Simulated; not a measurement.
## Energy of Li₂Mg₆CO along a shift of atoms along one path

System: Li₂Mg₆CO (slab, 10 atoms in the cell).
Method: DFT PBE+D3(BJ), scalar-relativistic, plane waves, PAW, no spin polarisation.

The 6 runs differ only in the geometry, by a shift of atoms along one path in a fixed cell. The shift s is measured from run 4: O9 moves along the Cartesian direction (0.71, 0.71, 0.00), and C10 with it in fixed proportion. The structure derives from a Materials Project entry.

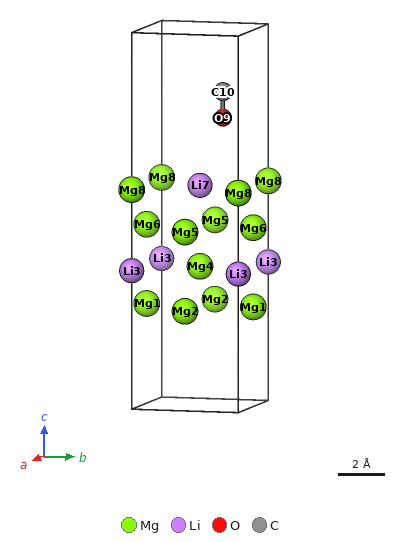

Figure 1. The structure of run 4 (ball-and-stick view of the cell of the calculation, with the vacuum cut short, seen slightly off an axis; atoms are numbered from 1 in the order of the input).

**Input of run 4**
```yaml
crystal:
  lattice:
    - [4.8654721163, 0.0, 0.0]
    - [0.0, 4.8654721163, 0.0]
    - [0.0, 0.0, 23.6546866222]
  atoms:
    - { symbol: Mg, position: [0.5, 0.0, 0.1690996826] }
    - { symbol: Mg, position: [0.0, 0.5, 0.1690996826] }
    - { symbol: Li, position: [0.0, 0.0, 0.2418211771] }
    - { symbol: Mg, position: [0.5, 0.5, 0.2418211771] }
    - { symbol: Mg, position: [0.0, 0.5, 0.3171830163] }
    - { symbol: Mg, position: [0.5, 0.0, 0.3171830163] }
    - { symbol: Li, position: [0.5, 0.5, 0.3932236288] }
    - { symbol: Mg, position: [0.0, 0.0, 0.3933548886] }
    - { symbol: O, position: [0.8, 0.8, 0.5285033749] }
    - { symbol: C, position: [0.8, 0.8, 0.5771195337] }
basis:
  ecutwfc: 420
kpoints:
  mp_grid: { grid: [6, 6, 1] }
hamiltonian:
  xc: pbe
  dispersion: d3bj
scf:
  occupations: { method: gaussian, width: 0.1 }
output:
  forces: true
  eigenvalues: true
efield:
  axis: 3
  dipole_correction: true
  ramp_width: 0.04
```

Command:
```bash
dft run input.yaml --threads 1 --pin off --max-ram 3072MiB --backend cpu --events-out ev --progress --plain --runs-dir out
```

Run 5 differs from it as follows:
```diff
-    - { symbol: O, position: [0.8, 0.8, 0.5285033749] }
-    - { symbol: C, position: [0.8, 0.8, 0.5771195337] }
+    - { symbol: O, position: [0.9, 0.9, 0.5285033749] }
+    - { symbol: C, position: [0.9, 0.9, 0.5771195337] }
```

**Results, with one run withheld**

```tsv
run	shift s of O9 (Å)	free energy per atom, from the lowest run given (meV)	force along the path (eV/Å)
1	−2.0642	0.00	0.000
2	−1.3762	0.75	−0.020
3	−0.6881	2.37	−0.024
4	0.0000	3.76	−0.015
5	0.6881	?	?
6	1.3762	4.65	0.000
```

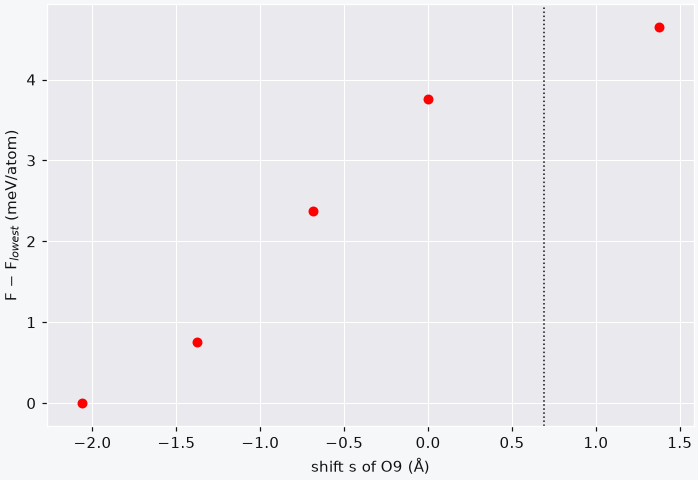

Figure 2. Free energy per atom of the runs given; the dotted line marks run 5.

Fit the runs given and predict run 5.

A cubic polynomial in the coordinate, fitted to the 5 runs given, misses them by at most 0.09 meV per atom. With x = s + 0.5505, it reads F = 2.6023 + 2.3112 x − 0.070787 x² − 0.30017 x³ (meV per atom). At run 5 it gives 4.79 meV per atom, and the run itself gives 4.46. The slope of the fit gives a force −dF/ds of −0.008 eV/Å along the path (summed over the atoms that move), and the printed forces give −0.006 eV/Å. The fit has no minimum inside this range.

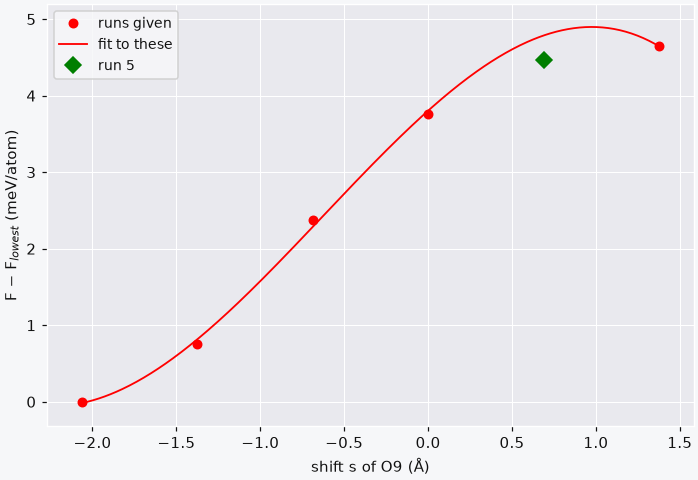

Figure 3. The fit and the withheld run.

**Output, shortened to warnings, some set-up lines, iterations and results (run 5)**
```
Basis set: ecut = 420 eV, 10995 PW (Γ), exchange–correlation on 72×72×320 points (8 copies of the dense FFT grid, shifted against one another)
Symmetry: 2 space group operations
k-points: 13 of 36 (time reversal used)
Initial density: superposition of atomic densities (neutral atoms: chi_scale 0, normalization atom), corrected by the library's trained network
[...]
SCF iter   1: F=—  HF=-12768.568852 eV  |F-HF|=—  |Δ(HF+E_count)|=         —  Δρ=3.40e-3  dr2=4.74e-1  ethr=1.77e-3  p=-0.198 e·Å  D=-6.39e-2 V/Å  ΔV_dip=1.51 eV  …
SCF iter   2: F=—  HF=-12768.466528 eV  |F-HF|=—  |Δ(HF+E_count)|=   1.02e-1  Δρ=3.80e-3  dr2=6.19e-2  ethr=6.24e-4  p=-0.002 e·Å  D=-7.11e-4 V/Å  ΔV_dip=0.02 eV  …
SCF iter   3: F=—  HF=-12768.477990 eV  |F-HF|=—  |Δ(HF+E_count)|=   1.15e-2  Δρ=4.87e-3  dr2=1.25e-1  ethr=8.15e-5  p=0.023 e·Å  D=7.33e-3 V/Å  ΔV_dip=-0.17 eV  …
SCF iter   4: F=—  HF=-12768.453895 eV  |F-HF|=—  |Δ(HF+E_count)|=   2.41e-2  Δρ=1.11e-3  dr2=5.54e-3  ethr=8.15e-5  p=0.015 e·Å  D=4.75e-3 V/Å  ΔV_dip=-0.11 eV  …
SCF iter   5: F=—  HF=-12768.452483 eV  |F-HF|=—  |Δ(HF+E_count)|=   1.41e-3  Δρ=3.78e-4  dr2=7.47e-4  ethr=7.29e-6  p=0.018 e·Å  D=5.78e-3 V/Å  ΔV_dip=-0.14 eV  …
SCF iter   6: F=—  HF=-12768.452449 eV  |F-HF|=—  |Δ(HF+E_count)|=   3.44e-5  Δρ=7.84e-5  dr2=3.94e-5  ethr=9.83e-7  p=0.021 e·Å  D=6.70e-3 V/Å  ΔV_dip=-0.16 eV  …
SCF iter   7: F=—  HF=-12768.452463 eV  |F-HF|=—  |Δ(HF+E_count)|=   1.40e-5  Δρ=9.02e-6  dr2=6.73e-7  ethr=5.18e-8  p=0.021 e·Å  D=6.89e-3 V/Å  ΔV_dip=-0.16 eV  …
SCF iter   8: F=-12768.452463 eV  HF=-12768.452463 eV  |F-HF|=1.85e-8  |Δ(HF+E_count)|=   5.12e-7  Δρ=1.38e-6  dr2=1.75e-8  ethr=1.32e-10  p=0.021 e·Å  D=6.95e-3 V/Å  …
SCF 1 converged in 8 iterations: F = -12768.452463 eV  dr2 = 1.75e-8
SCF converged after 8 iterations
Free energy (F): -12768.452463 eV
Harris-Foulkes:  -12768.452463 eV  (|F-HF|=1.85e-8)
Internal energy: -12768.434806 eV  (E = F + TS)
E sigma→0 (E₀):  -12768.443635 eV
Entropy (-TS):   -0.017657 eV (-1.766 meV/atom)
Fermi energy:    -0.261558 eV
Dipole field:    D = 0.006949 V/Å  (p = 0.021504 e·Å, saw-weighted, corrected)
Work function:   Φ+ = 3.2046 eV   Φ− = 3.3689 eV
Levels:          The Fermi level and band energies are counted from a zero that moves with the ramp; work functions are not
--- Per-component energies (eV) ---
  E_band       = -2822.194272
  E_kinetic    = 740.831484
  E_local      = -42472.063477  (includes V_loc(G=0)·N_el)
  E_nonlocal   = 586.344042
  E_hartree    = 19474.634484
  E_xc         = -305.017665
  E_vxc        = -389.256686  (∫ρ·V_xc dr)
  E_paw        = -2054.443124  (= ΣΔE_a)
  E_vpaw       = -238.118701  (= ΣTr[D̂ρ^β])
  E_aug_tail   = 0.002445  (compensation charges beyond the density's cutoff)
  E_efield     = 0.000075  (sawtooth field / dipole correction)
  E_vefield    = 0.804655  (∫n·V_field dr)
  E_ewald      = 11262.817240
  E_disp       = -1.540310  (pairwise vdW)
  E_smearing   = -0.017657  (= −TS)
  E_closure    = 0.000000  (closes the sum)
  Σ components = -12768.452463   (vs F -12768.452463, Δ=0.00e0)
--- Forces (eV/Å), atoms counted from 1 ---
  atom   1  Mg     0.00125396    -0.00126228    -0.03015724
  atom   2  Mg    -0.00126228     0.00125396    -0.03015724
  atom   3  Li     0.00002478     0.00002478    -0.04306283
  atom   4  Mg    -0.00037434    -0.00037434     0.11264722
  atom   5  Mg    -0.00337307     0.00404441     0.01962879
  atom   6  Mg     0.00404441    -0.00337307     0.01962879
  atom   7  Li    -0.00550198    -0.00550198    -0.03438418
  atom   8  Mg     0.00932572     0.00932572    -0.06417258
  atom   9  O     -0.00661177    -0.00661177     1.47770373
  atom  10  C      0.00249155     0.00249155    -1.42772085
  max |Σ_I F_I| component: 4.64e-5 eV/Å
```

Time and hardware: 6 timed runs behind this (PBE+D3(BJ) single point; inputs of 10 atoms) took 25 to 33 s of wall time each (median 31 s), on one thread of Arm Neoverse V1. The hosts were shared, so the times are rough. The program was a development build.
